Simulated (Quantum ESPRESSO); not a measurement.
# Bands of ZnS along high-symmetry lines

Wurtzite-2H (ZnS), hexagonal, space group P6₃mc (No. 186), with a = 3.811 Å and c = 6.234 Å. The bands below were taken from an LDA calculation by Quantum ESPRESSO (a plane-wave cutoff of 544 eV and 12 × 12 × 4 k-points). Dots are the computed points. Zero is the top of the valence band.

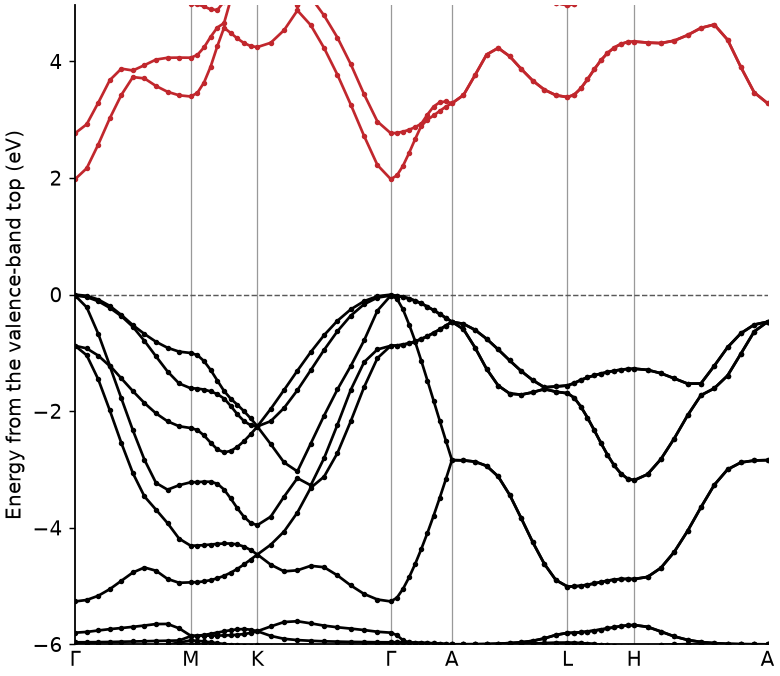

## Read from the plot

1. Where on the path is the highest filled state?
2. Where is the bottom of the conduction band?
3. Is the gap on this path direct, and how large is it?

## Answers

1. At Γ.
2. At Γ.
3. Direct, 1.98 eV.

Gaps from LDA tend to fall short of measured ones, often by a third or more.

Wall times in the study that this comes from, which may hold more runs than are used here (Quantum ESPRESSO's pw.x, LDA, ZnS, 4 atoms, cutoff 544.2 eV), all on 4 MPI ranks of Intel Xeon Platinum 8488C (Sapphire Rapids), shared host:

| run | k-mesh | wall time |
| --- | --- | --- |
| SCF | 12×12×4 | 26 s |
| bands at fixed density | – | 33 s |

Each time is that of one step. Some steps read the files of earlier runs, which need not all be listed here.

[This study's Quantum ESPRESSO runs used version 7.5.]
